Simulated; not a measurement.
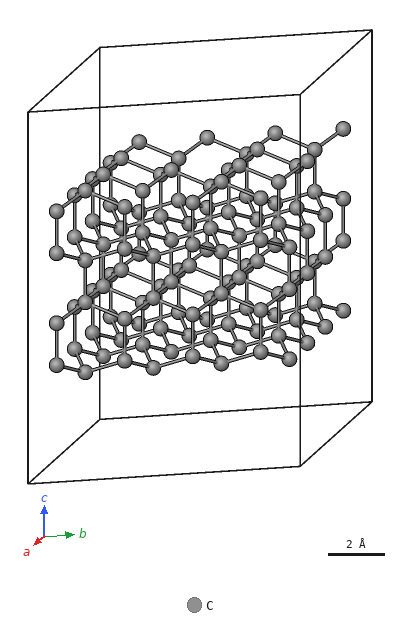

Figure 1. The input geometry (ball-and-stick view of the 2 × 2 repeat of the cell, with the vacuum cut short, seen slightly off an axis). An atom can appear more than once, as a periodic image. Near neighbours in the periodic cell (some may lie outside the picture): C has 3 C at 1.54 Å; C has 4 C at 1.54 Å.

# Geometry relaxation, with input and output: C (part 1 of 3)

The run: geometry relaxation of C (slab, 31 atoms in the cell). Method and program: DFT PBE, scalar-relativistic, plane waves, PAW, no spin polarisation.

The structure derives from an entry of the Crystallography Open Database. The input holds or restrains some coordinates. Forces given for the steps count only the free coordinates. It belongs to a series of runs on one base structure; here: C vacancy, atoms relaxed.

What the program printed
```
Engine: dft, aarch64-unknown-linux-gnu
Pseudopotentials: kind: paw
Pseudopotential: C, paw, valence charge 4, recommended cutoff 420 eV (normal), C.paw
Functional definition: PBE
  parameter kappa = 0.804
  parameter beta = 0.06672455060314922
  exchange = pbe_x(kappa = kappa, mu = beta*pi^2/3)
  correlation = pbe_c(beta = beta)
Crystal: 31 atoms, lattice volume = 522.071 Å³
Basis set: ecut = 600 eV, 17405 PW (Γ), exchange–correlation on 90×90×384 points (8 copies of the dense FFT grid, shifted against one another)
Bands: 93, of which v1, the nominal top of the filled ones, is band 62 counted from 1 (61 counted from 0)
Symmetry: 6 space group operations
Space group: P3m1 (ITA 156), of the structure as read, at distance tolerance 8.1e-5 Å
k-points: 7 of 36 (time reversal used)
Non-local potential: C, projectors of the file, l = 0: 2, l = 1: 2, l = 2: 1
PAW form: soft (Blöchl's): semilocal exchange-correlation on the pseudo side does not see the compensation charge
PAW one-centre angular grid: C, 110 points (default); XC on 64 Gauss nodes
Initial density: superposition of atomic densities (neutral atoms: chi_scale 0, normalization atom), corrected by the library's trained network
Initial wavefunctions: pseudopotential atomic-orbital guess
Functional: x = pbe(κ = 0.804, μ = 0.2195149727645171), c = pbe(β = 0.06672455060314922)
SCF iter   1: F=—  HF=-7754.700760 eV  |F-HF|=—  |Δ(HF+E_count)|=         —  Δρ=2.66e-2  dr2=4.17e1  ethr=1.77e-3  p=0.167 e·Å  D=5.80e-2 V/Å  ΔV_dip=-1.37 eV  dr2_dipole=2.07e1  V_vac-E_F(+/−)=5.31/6.69 eV  ⟨swp⟩=14.7  Hψ=5065  notcnv=0  defer=101
efield: sawtooth ramp at fractional position 0.9800 (placed from the atoms, in the widest stretch of the axis that holds none; the zero of the levels goes with the place), width 0.0400; the density the first Hamiltonian is built on has a dipole p = 0.167 e·Å; the dipole correction subtracts the counter field D = 5.80e-2 V/Å, which shifts the + side's vacuum level by -1.37 eV against the − side's; the planar-averaged density in the ramp window peaks in size at 4.6e-5 e/Å³
preconditioner: auto → LDOS  [metal: Δε(μ)=0.007 eV  Ē_g=15.026 eV  σ=0.100 eV  W_gap=0.04  n_scr=94 (ndim 8)  ℏωp=18.1 eV  f_vac=0.581  D(μ)=15.94/eV (n_scr^D=106)  β→1.0]
SCF iter   2: F=—  HF=-7761.505312 eV  |F-HF|=—  |Δ(HF+E_count)|=    6.80e0  Δρ=5.76e-2  dr2=2.37e2  ethr=1.77e-3  p=-0.325 e·Å  D=-1.13e-1 V/Å  ΔV_dip=2.67 eV  dr2_dipole=1.14e2  V_vac-E_F(+/−)=8.60/5.94 eV  ⟨swp⟩=3.3  Hψ=1117  notcnv=0  defer=154  recentre
SCF iter   3: F=—  HF=-7754.212535 eV  |F-HF|=—  |Δ(HF+E_count)|=    7.29e0  Δρ=1.97e-2  dr2=2.12e1  ethr=1.77e-3  p=0.044 e·Å  D=1.54e-2 V/Å  ΔV_dip=-0.36 eV  dr2_dipole=9.77e0  V_vac-E_F(+/−)=6.00/6.37 eV  ⟨swp⟩=3.0  Hψ=1018  notcnv=0  defer=151
SCF iter   4: F=—  HF=-7754.294516 eV  |F-HF|=—  |Δ(HF+E_count)|=   8.20e-2  Δρ=2.46e-2  dr2=3.55e1  ethr=1.77e-3  p=0.024 e·Å  D=8.20e-3 V/Å  ΔV_dip=-0.19 eV  dr2_dipole=1.67e1  V_vac-E_F(+/−)=6.09/6.29 eV  ⟨swp⟩=2.0  Hψ=770  notcnv=0  defer=136
SCF iter   5: F=—  HF=-7754.405388 eV  |F-HF|=—  |Δ(HF+E_count)|=   1.11e-1  Δρ=2.93e-2  dr2=5.18e1  ethr=1.77e-3  p=-0.006 e·Å  D=-2.05e-3 V/Å  ΔV_dip=0.05 eV  dr2_dipole=2.47e1  V_vac-E_F(+/−)=6.21/6.16 eV  ⟨swp⟩=1.0  Hψ=495  notcnv=0  defer=136
SCF iter   6: F=—  HF=-7754.468612 eV  |F-HF|=—  |Δ(HF+E_count)|=   6.32e-2  Δρ=3.10e-2  dr2=5.89e1  ethr=1.77e-3  p=-0.024 e·Å  D=-8.42e-3 V/Å  ΔV_dip=0.20 eV  dr2_dipole=2.82e1  V_vac-E_F(+/−)=6.28/6.08 eV  ⟨swp⟩=1.0  Hψ=495  notcnv=0  defer=136
SCF iter   7: F=—  HF=-7754.193382 eV  |F-HF|=—  |Δ(HF+E_count)|=   2.75e-1  Δρ=1.66e-2  dr2=1.61e1  ethr=1.77e-3  p=0.013 e·Å  D=4.39e-3 V/Å  ΔV_dip=-0.10 eV  dr2_dipole=7.57e0  V_vac-E_F(+/−)=6.08/6.18 eV  ⟨swp⟩=1.0  Hψ=495  notcnv=0  defer=136
SCF iter   8: F=—  HF=-7754.187471 eV  |F-HF|=—  |Δ(HF+E_count)|=   5.91e-3  Δρ=1.70e-2  dr2=1.77e1  ethr=1.77e-3  p=0.017 e·Å  D=5.76e-3 V/Å  ΔV_dip=-0.14 eV  dr2_dipole=8.38e0  V_vac-E_F(+/−)=6.04/6.17 eV  ⟨swp⟩=1.0  Hψ=604  notcnv=0  defer=138
SCF iter   9: F=—  HF=-7754.092285 eV  |F-HF|=—  |Δ(HF+E_count)|=   9.52e-2  Δρ=2.56e-3  dr2=3.14e-1  ethr=1.77e-3  p=0.058 e·Å  D=2.02e-2 V/Å  ΔV_dip=-0.48 eV  dr2_dipole=1.79e-1  V_vac-E_F(+/−)=5.78/6.26 eV  ⟨swp⟩=1.0  Hψ=571  notcnv=0  defer=141
SCF iter  10: F=—  HF=-7754.087325 eV  |F-HF|=—  |Δ(HF+E_count)|=   4.96e-3  Δρ=9.47e-4  dr2=3.59e-2  ethr=2.53e-4  p=0.031 e·Å  D=1.07e-2 V/Å  ΔV_dip=-0.25 eV  dr2_dipole=1.02e-2  V_vac-E_F(+/−)=5.82/6.07 eV  ⟨swp⟩=1.1  Hψ=622  notcnv=0  defer=154
SCF iter  11: F=—  HF=-7754.086218 eV  |F-HF|=—  |Δ(HF+E_count)|=   1.11e-3  Δρ=4.77e-4  dr2=1.15e-2  ethr=2.89e-5  p=0.017 e·Å  D=5.84e-3 V/Å  ΔV_dip=-0.14 eV  dr2_dipole=3.66e-3  V_vac-E_F(+/−)=5.82/5.96 eV  ⟨swp⟩=2.0  Hψ=859  notcnv=0  defer=155
SCF iter  12: F=—  HF=-7754.085976 eV  |F-HF|=—  |Δ(HF+E_count)|=   2.42e-4  Δρ=2.21e-4  dr2=2.29e-3  ethr=9.24e-6  p=0.009 e·Å  D=3.14e-3 V/Å  ΔV_dip=-0.07 eV  dr2_dipole=1.26e-3  V_vac-E_F(+/−)=5.82/5.89 eV  ⟨swp⟩=1.9  Hψ=507  notcnv=0  defer=155
SCF iter  13: F=—  HF=-7754.085978 eV  |F-HF|=—  |Δ(HF+E_count)|=   1.41e-6  Δρ=1.89e-4  dr2=1.59e-3  ethr=1.85e-6  p=0.007 e·Å  D=2.47e-3 V/Å  ΔV_dip=-0.06 eV  dr2_dipole=8.05e-4  V_vac-E_F(+/−)=5.82/5.88 eV  ⟨swp⟩=1.9  Hψ=507  notcnv=0  defer=155
SCF iter  14: F=-7754.085955 eV  HF=-7754.085967 eV  |F-HF|=1.14e-5  |Δ(HF+E_count)|=   1.11e-5  Δρ=3.97e-5  dr2=1.68e-5  ethr=3.23e-8  p=0.006 e·Å  D=2.14e-3 V/Å  ΔV_dip=-0.05 eV  dr2_dipole=6.88e-9  V_vac-E_F(+/−)=5.82/5.87 eV  ⟨swp⟩=28.1  Hψ=5678  notcnv=0
SCF 1 converged in 14 iterations: F = -7754.085955 eV  dr2 = 1.68e-5
  greatest PAW one-centre occupation: 0.654 electrons in one spin orbital (limit 2), on the C atom at site 3 (counted from 0), in its partial waves of l = 0
relax step   1: F+E_penalty+E_count = -7754.08595521 eV  Δ(F+E_penalty+E_count) = +0.000e0 eV  max|allowed force component| = 3.705e0 eV/Å  Δτ_max = 0.0000 Å  (14 SCF iters, dr2 threshold 4.00e-5 eV, accepted)
Initial density: handed on by an earlier stage of this run
Initial wavefunctions: those handed on with the density
iter 1 solved again at ethr=1.59e-4 eV; its pass at ethr=3.10e-3 eV (dr2=1.97e-1 eV) is discarded
SCF iter   1: F=—  HF=-7755.302708 eV  |F-HF|=—  |Δ(HF+E_count)|=         —  Δρ=6.91e-3  dr2=1.91e-1  ethr=1.59e-4  p=0.006 e·Å  D=2.14e-3 V/Å  ΔV_dip=-0.05 eV  dr2_dipole=2.13e-4  V_vac-E_F(+/−)=5.83/5.88 eV  ⟨swp⟩=2.0  Hψ=2491  notcnv=0  defer=157
efield: sawtooth ramp at fractional position 0.9800 (handed on by an earlier solve), width 0.0400; the density the first Hamiltonian is built on has a dipole p = 0.006 e·Å; the dipole correction subtracts the counter field D = 2.14e-3 V/Å, which shifts the + side's vacuum level by -0.05 eV against the − side's; the planar-averaged density in the ramp window peaks in size at 2.5e-7 e/Å³
preconditioner: auto → LDOS  [metal: Δε(μ)=0.005 eV  Ē_g=15.112 eV  σ=0.100 eV  W_gap=0.03  n_scr=94 (ndim 8)  ℏωp=18.1 eV  f_vac=0.586  D(μ)=25.34/eV (n_scr^D=244)  β→1.0]
SCF iter   2: F=—  HF=-7755.267779 eV  |F-HF|=—  |Δ(HF+E_count)|=   3.49e-2  Δρ=3.00e-3  dr2=3.80e-1  ethr=1.54e-4  p=0.029 e·Å  D=1.02e-2 V/Å  ΔV_dip=-0.24 eV  dr2_dipole=1.65e-1  V_vac-E_F(+/−)=5.64/5.88 eV  ⟨swp⟩=2.0  Hψ=916  notcnv=0  defer=157  recentre
SCF iter   3: F=—  HF=-7755.257113 eV  |F-HF|=—  |Δ(HF+E_count)|=   1.07e-2  Δρ=1.11e-3  dr2=9.48e-3  ethr=1.54e-4  p=0.031 e·Å  D=1.09e-2 V/Å  ΔV_dip=-0.26 eV  dr2_dipole=2.40e-4  V_vac-E_F(+/−)=5.63/5.89 eV  ⟨swp⟩=2.0  Hψ=544  notcnv=0  defer=157
SCF iter   4: F=—  HF=-7755.256721 eV  |F-HF|=—  |Δ(HF+E_count)|=   3.92e-4  Δρ=7.89e-4  dr2=1.69e-2  ethr=7.64e-6  p=0.040 e·Å  D=1.39e-2 V/Å  ΔV_dip=-0.33 eV  dr2_dipole=6.32e-3  V_vac-E_F(+/−)=5.57/5.90 eV  ⟨swp⟩=2.0  Hψ=931  notcnv=0  defer=158
SCF iter   5: F=—  HF=-7755.256417 eV  |F-HF|=—  |Δ(HF+E_count)|=   3.04e-4  Δρ=4.58e-4  dr2=4.52e-3  ethr=7.64e-6  p=0.043 e·Å  D=1.50e-2 V/Å  ΔV_dip=-0.36 eV  dr2_dipole=1.54e-3  V_vac-E_F(+/−)=5.55/5.91 eV  ⟨swp⟩=1.0  Hψ=493  notcnv=0  defer=158
SCF iter   6: F=—  HF=-7755.256208 eV  |F-HF|=—  |Δ(HF+E_count)|=   2.09e-4  Δρ=7.31e-5  dr2=4.86e-5  ethr=3.65e-6  p=0.045 e·Å  D=1.58e-2 V/Å  ΔV_dip=-0.37 eV  dr2_dipole=1.02e-8  V_vac-E_F(+/−)=5.54/5.91 eV  ⟨swp⟩=2.3  Hψ=614  notcnv=0  defer=158
SCF iter   7: F=-7755.256212 eV  HF=-7755.256228 eV  |F-HF|=1.65e-5  |Δ(HF+E_count)|=   2.01e-5  Δρ=3.38e-5  dr2=1.74e-5  ethr=3.92e-8  p=0.045 e·Å  D=1.57e-2 V/Å  ΔV_dip=-0.37 eV  dr2_dipole=2.64e-6  V_vac-E_F(+/−)=5.54/5.91 eV  ⟨swp⟩=21.9  Hψ=4899  notcnv=0
SCF 2 converged in 7 iterations: F = -7755.256212 eV  dr2 = 1.74e-5
relax step   2: F+E_penalty+E_count = -7755.25621175 eV  Δ(F+E_penalty+E_count) = -1.170e0 eV  max|allowed force component| = 1.934e0 eV/Å  Δτ_max = 0.0898 Å  (7 SCF iters, dr2 threshold 1.00e-4 eV, accepted)
SCF iter   1: F=—  HF=-7755.687698 eV  |F-HF|=—  |Δ(HF+E_count)|=         —  Δρ=8.36e-3  dr2=5.01e-1  ethr=1.16e-3  p=0.045 e·Å  D=1.57e-2 V/Å  ΔV_dip=-0.37 eV  dr2_dipole=8.69e-2  V_vac-E_F(+/−)=5.54/5.91 eV  ⟨swp⟩=5.0  Hψ=1547  notcnv=0  defer=162
efield: sawtooth ramp at fractional position 0.9800 (handed on by an earlier solve), width 0.0400; the density the first Hamiltonian is built on has a dipole p = 0.045 e·Å; the dipole correction subtracts the counter field D = 1.57e-2 V/Å, which shifts the + side's vacuum level by -0.37 eV against the − side's; the planar-averaged density in the ramp window peaks in size at 1.3e-7 e/Å³
preconditioner: auto → LDOS  [metal: Δε(μ)=0.006 eV  Ē_g=15.133 eV  σ=0.100 eV  W_gap=0.04  n_scr=94 (ndim 8)  ℏωp=18.1 eV  f_vac=0.586  D(μ)=25.35/eV (n_scr^D=244)  β→1.0]
SCF iter   2: F=—  HF=-7755.611392 eV  |F-HF|=—  |Δ(HF+E_count)|=   7.63e-2  Δρ=4.44e-3  dr2=1.93e-1  ethr=4.04e-4  p=0.077 e·Å  D=2.68e-2 V/Å  ΔV_dip=-0.64 eV  dr2_dipole=2.63e-2  V_vac-E_F(+/−)=5.28/5.92 eV  ⟨swp⟩=3.0  Hψ=1193  notcnv=0  defer=163
SCF iter   3: F=—  HF=-7755.576032 eV  |F-HF|=—  |Δ(HF+E_count)|=   3.54e-2  Δρ=1.09e-3  dr2=1.16e-2  ethr=1.56e-4  p=0.077 e·Å  D=2.66e-2 V/Å  ΔV_dip=-0.63 eV  dr2_dipole=4.44e-6  V_vac-E_F(+/−)=5.30/5.93 eV  ⟨swp⟩=2.0  Hψ=902  notcnv=0  defer=163
SCF iter   4: F=—  HF=-7755.574388 eV  |F-HF|=—  |Δ(HF+E_count)|=   1.64e-3  Δρ=4.70e-4  dr2=3.08e-3  ethr=9.32e-6  p=0.082 e·Å  D=2.83e-2 V/Å  ΔV_dip=-0.67 eV  dr2_dipole=4.55e-5  V_vac-E_F(+/−)=5.26/5.93 eV  ⟨swp⟩=2.6  Hψ=1065  notcnv=0  defer=161
SCF iter   5: F=—  HF=-7755.574157 eV  |F-HF|=—  |Δ(HF+E_count)|=   2.31e-4  Δρ=2.12e-4  dr2=7.64e-4  ethr=2.48e-6  p=0.085 e·Å  D=2.93e-2 V/Å  ΔV_dip=-0.70 eV  dr2_dipole=5.76e-5  V_vac-E_F(+/−)=5.24/5.94 eV  ⟨swp⟩=2.4  Hψ=804  notcnv=0  defer=161
SCF iter   6: F=—  HF=-7755.574091 eV  |F-HF|=—  |Δ(HF+E_count)|=   6.56e-5  Δρ=1.14e-4  dr2=3.04e-4  ethr=6.16e-7  p=0.086 e·Å  D=2.99e-2 V/Å  ΔV_dip=-0.71 eV  dr2_dipole=6.44e-5  V_vac-E_F(+/−)=5.24/5.94 eV  ⟨swp⟩=2.1  Hψ=773  notcnv=0  defer=161
SCF iter   7: F=—  HF=-7755.574082 eV  |F-HF|=—  |Δ(HF+E_count)|=   9.04e-6  Δρ=9.52e-5  dr2=1.71e-4  ethr=2.45e-7  p=0.086 e·Å  D=3.00e-2 V/Å  ΔV_dip=-0.71 eV  dr2_dipole=2.82e-5  V_vac-E_F(+/−)=5.24/5.95 eV  ⟨swp⟩=1.4  Hψ=638  notcnv=0  defer=161
SCF iter   8: F=-7755.574022 eV  HF=-7755.574068 eV  |F-HF|=4.57e-5  |Δ(HF+E_count)|=   1.40e-5  Δρ=6.21e-5  dr2=4.97e-5  ethr=8.06e-8  p=0.087 e·Å  D=3.01e-2 V/Å  ΔV_dip=-0.71 eV  dr2_dipole=6.70e-6  V_vac-E_F(+/−)=5.24/5.95 eV  ⟨swp⟩=19.3  Hψ=4843  notcnv=0
SCF 3 converged in 8 iterations: F = -7755.574022 eV  dr2 = 4.97e-5
  greatest PAW one-centre occupation: 0.663 electrons in one spin orbital (limit 2), on the C atom at site 27 (counted from 0), in its partial waves of l = 0
relax step   3: F+E_penalty+E_count = -7755.57402218 eV  Δ(F+E_penalty+E_count) = -3.178e-1 eV  max|allowed force component| = 9.562e-1 eV/Å  Δτ_max = 0.0730 Å  (8 SCF iters, dr2 threshold 1.00e-4 eV, accepted)
SCF iter   1: F=—  HF=-7755.643231 eV  |F-HF|=—  |Δ(HF+E_count)|=         —  Δρ=3.40e-3  dr2=6.47e-2  ethr=7.42e-4  p=0.087 e·Å  D=3.01e-2 V/Å  ΔV_dip=-0.71 eV  dr2_dipole=2.27e-3  V_vac-E_F(+/−)=5.24/5.95 eV  ⟨swp⟩=2.9  Hψ=1158  notcnv=0  defer=164
efield: sawtooth ramp at fractional position 0.9800 (handed on by an earlier solve), width 0.0400; the density the first Hamiltonian is built on has a dipole p = 0.087 e·Å; the dipole correction subtracts the counter field D = 3.01e-2 V/Å, which shifts the + side's vacuum level by -0.71 eV against the − side's; the planar-averaged density in the ramp window peaks in size at 5.7e-7 e/Å³
preconditioner: auto → LDOS  [metal: Δε(μ)=0.012 eV  Ē_g=15.035 eV  σ=0.100 eV  W_gap=0.07  n_scr=94 (ndim 8)  ℏωp=18.1 eV  f_vac=0.586  D(μ)=24.87/eV (n_scr^D=232)  β→1.0]
SCF iter   2: F=—  HF=-7755.636790 eV  |F-HF|=—  |Δ(HF+E_count)|=   6.44e-3  Δρ=1.95e-3  dr2=3.05e-2  ethr=5.22e-5  p=0.082 e·Å  D=2.85e-2 V/Å  ΔV_dip=-0.67 eV  dr2_dipole=1.10e-5  V_vac-E_F(+/−)=5.28/5.96 eV  ⟨swp⟩=3.4  Hψ=1445  notcnv=0  defer=164
SCF iter   3: F=—  HF=-7755.627697 eV  |F-HF|=—  |Δ(HF+E_count)|=   9.09e-3  Δρ=2.68e-4  dr2=1.45e-3  ethr=2.46e-5  p=0.084 e·Å  D=2.91e-2 V/Å  ΔV_dip=-0.69 eV  dr2_dipole=5.38e-4  V_vac-E_F(+/−)=5.27/5.96 eV  ⟨swp⟩=2.1  Hψ=837  notcnv=0  defer=164
SCF iter   4: F=—  HF=-7755.627656 eV  |F-HF|=—  |Δ(HF+E_count)|=   4.09e-5  Δρ=8.13e-5  dr2=1.12e-4  ethr=1.17e-6  p=0.084 e·Å  D=2.92e-2 V/Å  ΔV_dip=-0.69 eV  dr2_dipole=3.51e-5  V_vac-E_F(+/−)=5.27/5.96 eV  ⟨swp⟩=2.3  Hψ=971  notcnv=0  defer=164
SCF iter   5: F=-7755.627657 eV  HF=-7755.627661 eV  |F-HF|=3.55e-6  |Δ(HF+E_count)|=   4.51e-6  Δρ=3.03e-5  dr2=7.10e-6  ethr=8.06e-8  p=0.084 e·Å  D=2.92e-2 V/Å  ΔV_dip=-0.69 eV  dr2_dipole=2.13e-7  V_vac-E_F(+/−)=5.27/5.96 eV  ⟨swp⟩=15.6  Hψ=4319  notcnv=0
SCF 4 converged in 5 iterations: F = -7755.627657 eV  dr2 = 7.10e-6
  greatest PAW one-centre occupation: 0.659 electrons in one spin orbital (limit 2), on the C atom at site 30 (counted from 0), in its partial waves of l = 0
relax step   4: F+E_penalty+E_count = -7755.62765697 eV  Δ(F+E_penalty+E_count) = -5.363e-2 eV  max|allowed force component| = 1.856e-1 eV/Å  Δτ_max = 0.0287 Å  (5 SCF iters, dr2 threshold 1.00e-4 eV, accepted)
```

Timing: a run of the PBE relaxation behind this (31 atoms in its input) took 1.9 min of wall time on 4 threads of Arm Neoverse V1, with a peak memory of 2 GiB. The command was `dft run input.yaml --threads 4 --pin off --max-ram 8847MiB --backend cpu --events-out ev --progress --plain --runs-dir out`. The host was shared, and the program was a development build.
